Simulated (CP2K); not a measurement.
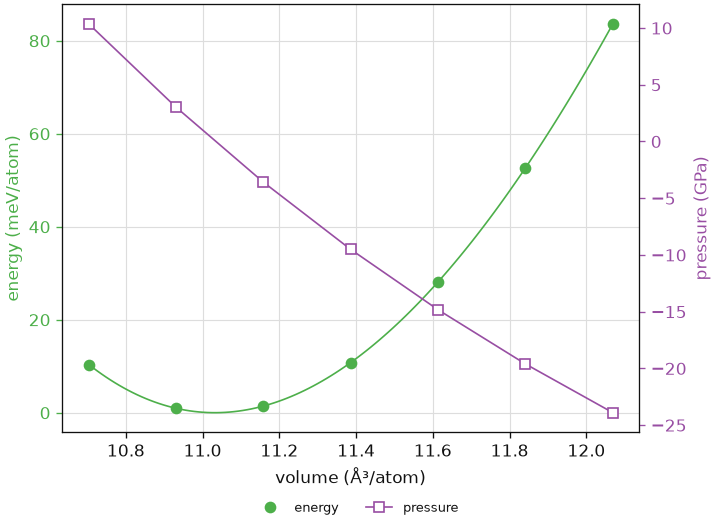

The figure shows the energy and pressure against volume for HfWC₂, space group R-3m (No. 166).

Structure:
```yaml
crystal:
  lattice:
    - [5.52619, 0.00000, 0.00000]
    - [4.61345, 3.04218, 0.00000]
    - [4.61345, 1.38417, 2.70905]
  atoms:
    - { symbol: W, position: [0.50000, 0.50000, 0.50000] }
    - { symbol: Hf, position: [0.00000, 0.00000, 0.00000] }
    - { symbol: C, position: [0.75425, 0.75425, 0.75425] }
    - { symbol: C, position: [0.24575, 0.24575, 0.24575] }
```

Computed with CP2K 2026.2: DFT in Gaussian orbitals with a plane-wave density, no spin polarisation; energies at scaled volumes of the given cell, shape and fractions fixed, counted from the fit's minimum, third-order Birch-Murnaghan fit. Level: PBEsol.

k mesh 10×10×10; occupations Fermi–Dirac; smearing width 0.05 eV; potentials GTH PBE with UZH TZVP basis; density cutoff 6123 eV; program settings ngrids 4, basis sets W TZVP-MOLOPT-PBE-GTH-q14, basis sets Hf TZVP-MOLOPT-PBE-GTH-q12, basis sets C TZVP-MOLOPT-PBE-GTH-q4, cutoff ry 450 Ry.

> What equilibrium volume and bulk modulus follow from the curve?

A third-order Birch–Murnaghan fit gives V0 = 11.03 Å³/atom, B0 = 322 GPa and B′ = 4.2.

> How does the pressure vary with volume?

It falls from 10.38 GPa at volume 10.70 Å³/atom to −23.90 GPa at 12.07 Å³/atom, and changes sign near 11.03 Å³/atom.

Keep in mind: shape and atomic fractions are frozen while scaling, which makes layered, chain and framework solids too stiff.

The computed values:

| volume (Å³/atom) | energy (meV/atom) | pressure (GPa) |
| --- | --- | --- |
| 10.70 | 10.38 | 10.38 |
| 10.93 | 0.95 | 3.03 |
| 11.16 | 1.43 | −3.58 |
| 11.39 | 10.80 | −9.51 |
| 11.61 | 28.16 | −14.83 |
| 11.84 | 52.70 | −19.61 |
| 12.07 | 83.67 | −23.90 |

Time and hardware: the PBEsol equation of state behind this (4 atoms in its input) took 16 min of wall time on 3 threads of Arm Neoverse V2. The host was shared, so the time is rough.
